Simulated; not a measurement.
# GaH₂ (doublet): wB97M-V, B2PLYP over a scan of the distance Ga1–H2, aug-cc-pVDZ

Aim: run GaH₂ (doublet) with these functionals over a scan of the distance Ga1–H2, and hold them against the top wave-function level at the same points.

The runs use an electronic-structure code, Gaussian basis; aug-cc-pVDZ, all electrons in the functionals, frozen cores in the correlation of double hybrids and RPA.

The runs, in order: wB97M-V, B2PLYP, at 1.303 Å; 1.457 Å; 1.593 Å; 1.769 Å; 1.904 Å; 2.204 Å; 2.605 Å; 3.014 Å; 3.504 Å; 4.378 Å; 5.308 Å.

17 further runs of the same task are left out: 5 for a known fault of the program, 10 that didn't finish, 2 set aside as unsound or not needed.

### Step 1. The system

The geometry derives from a PBE0/def2-TZVP stationary point (not a proven minimum). One bond is set to the value named and the two fragments are kept rigid. No spin-orbit coupling is included. The filled d shell of Ga may be among the frozen orbitals whatever the setting's name suggests; the logs give the count.

3 atoms, charge 0, spin multiplicity 2.

Atoms are counted from 1 here; the program's logs count them from 0.

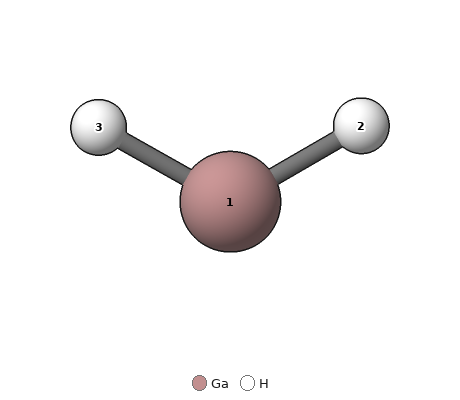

The structure; gallium pink, hydrogen white; atoms are numbered from 1 in the order of the file.

No dispersion term is added; wB97M-V holds VV10 nonlocal correlation.

The geometry shown and the zero of energy belong to the point 1.593 Å. The yardstick, FCI, and other wave-function levels (R restricted, U unrestricted, valence and pair active spaces) come from earlier runs.

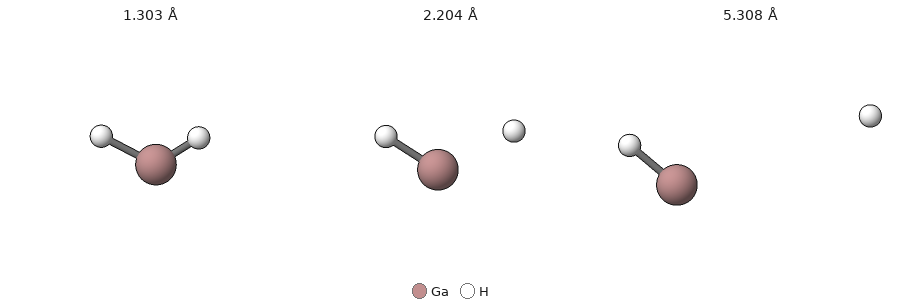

Three points of the scan; sticks are drawn by distance.

### Step 2. wB97M-V, 1.303 Å

in.yaml

```yaml
crystal:
  periodic: [false, false, false]
  atoms:
    - {symbol: Ga, position_ang: [0.000000, -0.020204, -0.003541]}
    - {symbol: H, position_ang: [0.000000, 0.626712, -1.134607]}
    - {symbol: H, position_ang: [0.000000, 0.770870, 1.379571]}
basis:
  gaussian: {orbitals: aug-cc-pVDZ}
magnetization: {spin_polarized: true, initial_magnetization: 1}
hamiltonian: {xc: {name: wB97M-V}}
output: {orbitals: {seedname: orbitals}}
```

Launch:

```console
> dft run in.yaml --threads 1 --pin off --events-out ev --progress --plain --max-ram 2393MiB
```

The program printed, cut to the lines that bear on the results:

```text
Functional definition: wB97M-V
  name "wB97M-V"
  cite "Mardirossian & Head-Gordon, J. Chem. Phys. 144, 214110 (2016) doi:10.1063/1.4952647"
  cite "Becke, J. Chem. Phys. 107, 8554 (1997) doi:10.1063/1.475007"
  cite "Vydrov & Van Voorhis, J. Chem. Phys. 133, 244103 (2010) doi:10.1063/1.3521275"
  # Of w^i u^j: cxij and so on, Table III.
[...]
  gx(w, u) = 1 - cx + cx01*u + cx10*w
  gss(w, u) = css00 + css04*u^4 + css10*w + css20*w^2 + css43*w^4*u^3
  gos(w, u) = cos00 + cos10*w + (cos20 + cos21*u)*w^2 + (cos60 + cos61*u)*w^6
[...]
      + integral(e_c_pw_mod_opposite_spin*gos(b97_w_opposite, b97_u_opposite)) + vv10(b, c)
576 factors; integrals over basis functions are off by at most 4.5e-4 eV
216 factors; integrals over basis functions are off by at most 6.6e-6 eV
[...]
mean field -52403.96170485 eV, -1925.8100719721 hartree, gradient 2.7e-5 eV, S^2 0.751214; 1 other end points of the search recorded, 0 dependent functions left out
reference -52403.96176267 eV, -1925.8100740970 hartree; 17, 16 occupied and 37, 38 virtual orbitals, 576 factors
Total energy: -52403.96176267 eV, -1925.8100740970 hartree
```

Run time: 3.5 s. Hardware: 1 thread of AMD EPYC 9R45, shared host.

From the report: ⟨S²⟩ of the determinant 0.751 (pure doublet: 0.75).

### Step 3. wB97M-V, 1.457 Å

in.yaml

```yaml
crystal:
  periodic: [false, false, false]
  atoms:
    - {symbol: Ga, position_ang: [0.000000, -0.021278, -0.001663]}
    - {symbol: H, position_ang: [0.000000, 0.702095, -1.266408]}
    - {symbol: H, position_ang: [0.000000, 0.769796, 1.381449]}
basis:
  gaussian: {orbitals: aug-cc-pVDZ}
magnetization: {spin_polarized: true, initial_magnetization: 1}
hamiltonian: {xc: {name: wB97M-V}}
output: {orbitals: {seedname: orbitals}}
```

Launched as before.

The program printed, cut to the lines that bear on the results:

```text
Functional definition: wB97M-V
  name "wB97M-V"
  cite "Mardirossian & Head-Gordon, J. Chem. Phys. 144, 214110 (2016) doi:10.1063/1.4952647"
  cite "Becke, J. Chem. Phys. 107, 8554 (1997) doi:10.1063/1.475007"
  cite "Vydrov & Van Voorhis, J. Chem. Phys. 133, 244103 (2010) doi:10.1063/1.3521275"
  # Of w^i u^j: cxij and so on, Table III.
[...]
  gx(w, u) = 1 - cx + cx01*u + cx10*w
  gss(w, u) = css00 + css04*u^4 + css10*w + css20*w^2 + css43*w^4*u^3
  gos(w, u) = cos00 + cos10*w + (cos20 + cos21*u)*w^2 + (cos60 + cos61*u)*w^6
[...]
      + integral(e_c_pw_mod_opposite_spin*gos(b97_w_opposite, b97_u_opposite)) + vv10(b, c)
576 factors; integrals over basis functions are off by at most 4.9e-4 eV
216 factors; integrals over basis functions are off by at most 8.0e-6 eV
[...]
mean field -52404.62635129 eV, -1925.8344972785 hartree, gradient 2.7e-5 eV, S^2 0.751492; 0 other end points of the search recorded, 0 dependent functions left out
reference -52404.62640746 eV, -1925.8344993427 hartree; 17, 16 occupied and 37, 38 virtual orbitals, 576 factors
Total energy: -52404.62640746 eV, -1925.8344993427 hartree
```

Wall time 3.2 s (1 thread of AMD EPYC 9R45, shared host).

From the report: ⟨S²⟩ of the determinant 0.751 (pure doublet: 0.75).

### Step 4. wB97M-V, 1.593 Å

in.yaml

```yaml
crystal:
  periodic: [false, false, false]
  atoms:
    - {symbol: Ga, position_ang: [0.000000, -0.022229, 0.000000]}
    - {symbol: H, position_ang: [0.000000, 0.768845, -1.383112]}
    - {symbol: H, position_ang: [0.000000, 0.768845, 1.383112]}
basis:
  gaussian: {orbitals: aug-cc-pVDZ}
magnetization: {spin_polarized: true, initial_magnetization: 1}
hamiltonian: {xc: {name: wB97M-V}}
output: {orbitals: {seedname: orbitals}}
```

Launched as before.

The program printed, cut to the lines that bear on the results:

```text
Functional definition: wB97M-V
  name "wB97M-V"
  cite "Mardirossian & Head-Gordon, J. Chem. Phys. 144, 214110 (2016) doi:10.1063/1.4952647"
  cite "Becke, J. Chem. Phys. 107, 8554 (1997) doi:10.1063/1.475007"
  cite "Vydrov & Van Voorhis, J. Chem. Phys. 133, 244103 (2010) doi:10.1063/1.3521275"
  # Of w^i u^j: cxij and so on, Table III.
[...]
  gx(w, u) = 1 - cx + cx01*u + cx10*w
  gss(w, u) = css00 + css04*u^4 + css10*w + css20*w^2 + css43*w^4*u^3
  gos(w, u) = cos00 + cos10*w + (cos20 + cos21*u)*w^2 + (cos60 + cos61*u)*w^6
[...]
      + integral(e_c_pw_mod_opposite_spin*gos(b97_w_opposite, b97_u_opposite)) + vv10(b, c)
576 factors; integrals over basis functions are off by at most 4.2e-4 eV
216 factors; integrals over basis functions are off by at most 8.7e-6 eV
[...]
mean field -52404.75811917 eV, -1925.8393396587 hartree, gradient 3.7e-6 eV, S^2 0.751933; 0 other end points of the search recorded, 0 dependent functions left out
reference -52404.75817417 eV, -1925.8393416800 hartree; 17, 16 occupied and 37, 38 virtual orbitals, 576 factors
Total energy: -52404.75817417 eV, -1925.8393416800 hartree
```

Run time: 3.1 s. Hardware: 1 thread of AMD EPYC 9R45, shared host.

From the report: ⟨S²⟩ of the determinant 0.752 (pure doublet: 0.75).

### Step 5. wB97M-V, 1.769 Å

in.yaml

```yaml
crystal:
  periodic: [false, false, false]
  atoms:
    - {symbol: Ga, position_ang: [0.000000, -0.023455, 0.002142]}
    - {symbol: H, position_ang: [0.000000, 0.854821, -1.533433]}
    - {symbol: H, position_ang: [0.000000, 0.767619, 1.385254]}
basis:
  gaussian: {orbitals: aug-cc-pVDZ}
magnetization: {spin_polarized: true, initial_magnetization: 1}
hamiltonian: {xc: {name: wB97M-V}}
output: {orbitals: {seedname: orbitals}}
```

Launched as before.

The program printed, cut to the lines that bear on the results:

```text
Functional definition: wB97M-V
  name "wB97M-V"
  cite "Mardirossian & Head-Gordon, J. Chem. Phys. 144, 214110 (2016) doi:10.1063/1.4952647"
  cite "Becke, J. Chem. Phys. 107, 8554 (1997) doi:10.1063/1.475007"
  cite "Vydrov & Van Voorhis, J. Chem. Phys. 133, 244103 (2010) doi:10.1063/1.3521275"
  # Of w^i u^j: cxij and so on, Table III.
[...]
  gx(w, u) = 1 - cx + cx01*u + cx10*w
  gss(w, u) = css00 + css04*u^4 + css10*w + css20*w^2 + css43*w^4*u^3
  gos(w, u) = cos00 + cos10*w + (cos20 + cos21*u)*w^2 + (cos60 + cos61*u)*w^6
[...]
      + integral(e_c_pw_mod_opposite_spin*gos(b97_w_opposite, b97_u_opposite)) + vv10(b, c)
576 factors; integrals over basis functions are off by at most 4.8e-4 eV
216 factors; integrals over basis functions are off by at most 1.0e-5 eV
[...]
mean field -52404.59887285 eV, -1925.8334874645 hartree, gradient 6.6e-5 eV, S^2 0.753148; 0 other end points of the search recorded, 0 dependent functions left out
reference -52404.59892862 eV, -1925.8334895139 hartree; 17, 16 occupied and 37, 38 virtual orbitals, 576 factors
Total energy: -52404.59892862 eV, -1925.8334895139 hartree
```

Run time: 3 s. Hardware: 1 thread of AMD EPYC 9R45, shared host.

From the report: ⟨S²⟩ of the determinant 0.753 (pure doublet: 0.75).

From 1.593 Å: +3.7 kcal/mol.

### Step 6. wB97M-V, 1.904 Å

in.yaml

```yaml
crystal:
  periodic: [false, false, false]
  atoms:
    - {symbol: Ga, position_ang: [0.000000, -0.024396, 0.003789]}
    - {symbol: H, position_ang: [0.000000, 0.920905, -1.648973]}
    - {symbol: H, position_ang: [0.000000, 0.766678, 1.386901]}
basis:
  gaussian: {orbitals: aug-cc-pVDZ}
magnetization: {spin_polarized: true, initial_magnetization: 1}
hamiltonian: {xc: {name: wB97M-V}}
output: {orbitals: {seedname: orbitals}}
```

The command is unchanged.

The program printed, cut to the lines that bear on the results:

```text
Functional definition: wB97M-V
  name "wB97M-V"
  cite "Mardirossian & Head-Gordon, J. Chem. Phys. 144, 214110 (2016) doi:10.1063/1.4952647"
  cite "Becke, J. Chem. Phys. 107, 8554 (1997) doi:10.1063/1.475007"
  cite "Vydrov & Van Voorhis, J. Chem. Phys. 133, 244103 (2010) doi:10.1063/1.3521275"
  # Of w^i u^j: cxij and so on, Table III.
[...]
  gx(w, u) = 1 - cx + cx01*u + cx10*w
  gss(w, u) = css00 + css04*u^4 + css10*w + css20*w^2 + css43*w^4*u^3
  gos(w, u) = cos00 + cos10*w + (cos20 + cos21*u)*w^2 + (cos60 + cos61*u)*w^6
[...]
      + integral(e_c_pw_mod_opposite_spin*gos(b97_w_opposite, b97_u_opposite)) + vv10(b, c)
576 factors; integrals over basis functions are off by at most 4.8e-4 eV
216 factors; integrals over basis functions are off by at most 1.5e-5 eV
[...]
mean field -52404.35146066 eV, -1925.8243952340 hartree, gradient 2.6e-5 eV, S^2 0.755295; 0 other end points of the search recorded, 0 dependent functions left out
reference -52404.35151722 eV, -1925.8243973127 hartree; 17, 16 occupied and 37, 38 virtual orbitals, 576 factors
Total energy: -52404.35151722 eV, -1925.8243973127 hartree
```

Wall time 3.5 s (1 thread of AMD EPYC 9R45, shared host).

From the report: ⟨S²⟩ of the determinant 0.755 (pure doublet: 0.75).

From 1.593 Å: +9.4 kcal/mol.

### Step 7. wB97M-V, 2.204 Å

in.yaml

```yaml
crystal:
  periodic: [false, false, false]
  atoms:
    - {symbol: Ga, position_ang: [0.000000, -0.026489, 0.007447]}
    - {symbol: H, position_ang: [0.000000, 1.067756, -1.905729]}
    - {symbol: H, position_ang: [0.000000, 0.764585, 1.390559]}
basis:
  gaussian: {orbitals: aug-cc-pVDZ}
magnetization: {spin_polarized: true, initial_magnetization: 1}
hamiltonian: {xc: {name: wB97M-V}}
output: {forces: true, orbitals: {seedname: orbitals}}
```

Same command.

The program printed, cut to the lines that bear on the results:

```text
Functional definition: wB97M-V
  name "wB97M-V"
  cite "Mardirossian & Head-Gordon, J. Chem. Phys. 144, 214110 (2016) doi:10.1063/1.4952647"
  cite "Becke, J. Chem. Phys. 107, 8554 (1997) doi:10.1063/1.475007"
  cite "Vydrov & Van Voorhis, J. Chem. Phys. 133, 244103 (2010) doi:10.1063/1.3521275"
  # Of w^i u^j: cxij and so on, Table III.
[...]
  gx(w, u) = 1 - cx + cx01*u + cx10*w
  gss(w, u) = css00 + css04*u^4 + css10*w + css20*w^2 + css43*w^4*u^3
  gos(w, u) = cos00 + cos10*w + (cos20 + cos21*u)*w^2 + (cos60 + cos61*u)*w^6
[...]
      + integral(e_c_pw_mod_opposite_spin*gos(b97_w_opposite, b97_u_opposite)) + vv10(b, c)
576 factors; integrals over basis functions are off by at most 5.0e-4 eV
216 factors; integrals over basis functions are off by at most 2.2e-5 eV
[...]
mean field -52403.70453817 eV, -1925.8006212712 hartree, gradient 2.2e-5 eV, S^2 0.772677; 0 other end points of the search recorded, 0 dependent functions left out
[...]
reference -52403.70459468 eV, -1925.8006233477 hartree; 17, 16 occupied and 37, 38 virtual orbitals, 576 factors
Total energy: -52403.70459468 eV, -1925.8006233477 hartree
Atom 0 at     0.000000    -0.026489     0.007447 Å, force    -0.000000     0.804202    -1.996898 eV/Å
Atom 1 at     0.000000     1.067756    -1.905729 Å, force    -0.000000    -0.983970     1.818931 eV/Å
Atom 2 at     0.000000     0.764585     1.390559 Å, force    -0.000000     0.179767     0.177967 eV/Å
Dipole moment:    -0.000000    -0.190661     0.259186 e Å
```

It took 4.2 s on 1 thread of AMD EPYC 9R45, shared host.

From the report: ⟨S²⟩ of the determinant 0.773 (pure doublet: 0.75).

From 1.593 Å: +24.3 kcal/mol.

### Step 8. wB97M-V, 2.605 Å

in.yaml

```yaml
crystal:
  periodic: [false, false, false]
  atoms:
    - {symbol: Ga, position_ang: [0.000000, -0.029286, 0.012338]}
    - {symbol: H, position_ang: [0.000000, 1.264048, -2.248925]}
    - {symbol: H, position_ang: [0.000000, 0.761788, 1.395450]}
basis:
  gaussian: {orbitals: aug-cc-pVDZ}
magnetization: {spin_polarized: true, initial_magnetization: 1}
hamiltonian: {xc: {name: wB97M-V}}
output: {forces: true, orbitals: {seedname: orbitals}}
```

Launched as before.

The program printed, cut to the lines that bear on the results:

```text
Functional definition: wB97M-V
  name "wB97M-V"
  cite "Mardirossian & Head-Gordon, J. Chem. Phys. 144, 214110 (2016) doi:10.1063/1.4952647"
  cite "Becke, J. Chem. Phys. 107, 8554 (1997) doi:10.1063/1.475007"
  cite "Vydrov & Van Voorhis, J. Chem. Phys. 133, 244103 (2010) doi:10.1063/1.3521275"
  # Of w^i u^j: cxij and so on, Table III.
[...]
  gx(w, u) = 1 - cx + cx01*u + cx10*w
  gss(w, u) = css00 + css04*u^4 + css10*w + css20*w^2 + css43*w^4*u^3
  gos(w, u) = cos00 + cos10*w + (cos20 + cos21*u)*w^2 + (cos60 + cos61*u)*w^6
[...]
      + integral(e_c_pw_mod_opposite_spin*gos(b97_w_opposite, b97_u_opposite)) + vv10(b, c)
576 factors; integrals over basis functions are off by at most 5.2e-4 eV
216 factors; integrals over basis functions are off by at most 2.9e-5 eV
[...]
mean field -52403.08749885 eV, -1925.7779454943 hartree, gradient 3.9e-5 eV, S^2 0.809354; 0 other end points of the search recorded, 0 dependent functions left out
[...]
reference -52403.08756042 eV, -1925.7779477570 hartree; 17, 16 occupied and 37, 38 virtual orbitals, 576 factors
Total energy: -52403.08756042 eV, -1925.7779477570 hartree
Atom 0 at     0.000000    -0.029286     0.012338 Å, force    -0.000000     0.131473    -1.334336 eV/Å
Atom 1 at     0.000000     1.264048    -2.248925 Å, force     0.000000    -0.452992     0.823252 eV/Å
Atom 2 at     0.000000     0.761788     1.395450 Å, force     0.000000     0.321519     0.511084 eV/Å
Dipole moment:     0.000000    -0.149226     0.205089 e Å
```

It took 4.3 s on 1 thread of AMD EPYC 9R45, shared host.

From the report: ⟨S²⟩ of the determinant 0.809 (pure doublet: 0.75).

From 1.593 Å: +38.5 kcal/mol.

### Step 9. wB97M-V, 3.014 Å

in.yaml

```yaml
crystal:
  periodic: [false, false, false]
  atoms:
    - {symbol: Ga, position_ang: [0.000000, -0.032139, 0.017326]}
    - {symbol: H, position_ang: [0.000000, 1.464256, -2.598968]}
    - {symbol: H, position_ang: [0.000000, 0.758935, 1.400438]}
basis:
  gaussian: {orbitals: aug-cc-pVDZ}
magnetization: {spin_polarized: true, initial_magnetization: 1}
hamiltonian: {xc: {name: wB97M-V}}
output: {forces: true, orbitals: {seedname: orbitals}}
```

Launched as before.

The program printed, cut to the lines that bear on the results:

```text
Functional definition: wB97M-V
  name "wB97M-V"
  cite "Mardirossian & Head-Gordon, J. Chem. Phys. 144, 214110 (2016) doi:10.1063/1.4952647"
  cite "Becke, J. Chem. Phys. 107, 8554 (1997) doi:10.1063/1.475007"
  cite "Vydrov & Van Voorhis, J. Chem. Phys. 133, 244103 (2010) doi:10.1063/1.3521275"
  # Of w^i u^j: cxij and so on, Table III.
[...]
  gx(w, u) = 1 - cx + cx01*u + cx10*w
  gss(w, u) = css00 + css04*u^4 + css10*w + css20*w^2 + css43*w^4*u^3
  gos(w, u) = cos00 + cos10*w + (cos20 + cos21*u)*w^2 + (cos60 + cos61*u)*w^6
[...]
      + integral(e_c_pw_mod_opposite_spin*gos(b97_w_opposite, b97_u_opposite)) + vv10(b, c)
576 factors; integrals over basis functions are off by at most 5.3e-4 eV
216 factors; integrals over basis functions are off by at most 3.7e-5 eV
[...]
mean field -52402.88144545 eV, -1925.7703731716 hartree, gradient 4.6e-5 eV, S^2 0.774234; 3 other end points of the search recorded, 0 dependent functions left out
[...]
reference -52402.88151452 eV, -1925.7703757098 hartree; 17, 16 occupied and 37, 38 virtual orbitals, 576 factors
Total energy: -52402.88151452 eV, -1925.7703757098 hartree
Atom 0 at     0.000000    -0.032139     0.017326 Å, force    -0.000000    -0.320861    -0.894320 eV/Å
Atom 1 at     0.000000     1.464256    -2.598968 Å, force     0.000000    -0.097995     0.181780 eV/Å
Atom 2 at     0.000000     0.758935     1.400438 Å, force     0.000000     0.418856     0.712540 eV/Å
Dipole moment:    -0.000000    -0.056758     0.069121 e Å
```

Run time: 4.9 s. Hardware: 1 thread of AMD EPYC 9R45, shared host.

From the report: ⟨S²⟩ of the determinant 0.774 (pure doublet: 0.75).

From 1.593 Å: +43.3 kcal/mol.

### Step 10. wB97M-V, 3.504 Å

in.yaml

```yaml
crystal:
  periodic: [false, false, false]
  atoms:
    - {symbol: Ga, position_ang: [0.000000, -0.035557, 0.023302]}
    - {symbol: H, position_ang: [0.000000, 1.704114, -3.018335]}
    - {symbol: H, position_ang: [0.000000, 0.755517, 1.406414]}
basis:
  gaussian: {orbitals: aug-cc-pVDZ}
magnetization: {spin_polarized: true, initial_magnetization: 1}
hamiltonian: {xc: {name: wB97M-V}}
output: {orbitals: {seedname: orbitals}}
```

Launched as before.

The program printed, cut to the lines that bear on the results:

```text
Functional definition: wB97M-V
  name "wB97M-V"
  cite "Mardirossian & Head-Gordon, J. Chem. Phys. 144, 214110 (2016) doi:10.1063/1.4952647"
  cite "Becke, J. Chem. Phys. 107, 8554 (1997) doi:10.1063/1.475007"
  cite "Vydrov & Van Voorhis, J. Chem. Phys. 133, 244103 (2010) doi:10.1063/1.3521275"
  # Of w^i u^j: cxij and so on, Table III.
[...]
  gx(w, u) = 1 - cx + cx01*u + cx10*w
  gss(w, u) = css00 + css04*u^4 + css10*w + css20*w^2 + css43*w^4*u^3
  gos(w, u) = cos00 + cos10*w + (cos20 + cos21*u)*w^2 + (cos60 + cos61*u)*w^6
[...]
      + integral(e_c_pw_mod_opposite_spin*gos(b97_w_opposite, b97_u_opposite)) + vv10(b, c)
576 factors; integrals over basis functions are off by at most 5.3e-4 eV
216 factors; integrals over basis functions are off by at most 4.4e-5 eV
[...]
mean field -52402.84239537 eV, -1925.7689381075 hartree, gradient 5.8e-5 eV, S^2 0.753022; 3 other end points of the search recorded, 0 dependent functions left out
reference -52402.84246945 eV, -1925.7689408298 hartree; 17, 16 occupied and 37, 38 virtual orbitals, 576 factors
Total energy: -52402.84246945 eV, -1925.7689408298 hartree
```

It took 4.9 s on 1 thread of AMD EPYC 9R45, shared host.

From the report: ⟨S²⟩ of the determinant 0.753 (pure doublet: 0.75).

From 1.593 Å: +44.2 kcal/mol.

### Step 11. wB97M-V, 4.378 Å

in.yaml

```yaml
crystal:
  periodic: [false, false, false]
  atoms:
    - {symbol: Ga, position_ang: [0.000000, -0.041654, 0.033962]}
    - {symbol: H, position_ang: [0.000000, 2.131942, -3.766349]}
    - {symbol: H, position_ang: [0.000000, 0.749420, 1.417074]}
basis:
  gaussian: {orbitals: aug-cc-pVDZ}
magnetization: {spin_polarized: true, initial_magnetization: 1}
hamiltonian: {xc: {name: wB97M-V}}
output: {forces: true, orbitals: {seedname: orbitals}}
```

Launched as before.

The program printed, cut to the lines that bear on the results:

```text
Functional definition: wB97M-V
  name "wB97M-V"
  cite "Mardirossian & Head-Gordon, J. Chem. Phys. 144, 214110 (2016) doi:10.1063/1.4952647"
  cite "Becke, J. Chem. Phys. 107, 8554 (1997) doi:10.1063/1.475007"
  cite "Vydrov & Van Voorhis, J. Chem. Phys. 133, 244103 (2010) doi:10.1063/1.3521275"
  # Of w^i u^j: cxij and so on, Table III.
[...]
  gx(w, u) = 1 - cx + cx01*u + cx10*w
  gss(w, u) = css00 + css04*u^4 + css10*w + css20*w^2 + css43*w^4*u^3
  gos(w, u) = cos00 + cos10*w + (cos20 + cos21*u)*w^2 + (cos60 + cos61*u)*w^6
[...]
      + integral(e_c_pw_mod_opposite_spin*gos(b97_w_opposite, b97_u_opposite)) + vv10(b, c)
576 factors; integrals over basis functions are off by at most 5.3e-4 eV
216 factors; integrals over basis functions are off by at most 5.6e-5 eV
[...]
mean field -52402.84755607 eV, -1925.7691277598 hartree, gradient 7.9e-5 eV, S^2 0.750056; 3 other end points of the search recorded, 0 dependent functions left out
[...]
reference -52402.84763514 eV, -1925.7691306655 hartree; 17, 16 occupied and 37, 38 virtual orbitals, 576 factors
Total energy: -52402.84763514 eV, -1925.7691306655 hartree
Atom 0 at     0.000000    -0.041654     0.033962 Å, force    -0.000000    -0.456418    -0.782539 eV/Å
Atom 1 at     0.000000     2.131942    -3.766349 Å, force     0.000000     0.003623    -0.004772 eV/Å
Atom 2 at     0.000000     0.749420     1.417074 Å, force     0.000000     0.452795     0.787311 eV/Å
Dipole moment:     0.000000    -0.003447    -0.002185 e Å
```

It took 4.5 s on 1 thread of AMD EPYC 9R45, shared host.

From the report: ⟨S²⟩ of the determinant 0.750 (pure doublet: 0.75).

From 1.593 Å: +44.1 kcal/mol.

[end of part 1 of 2]
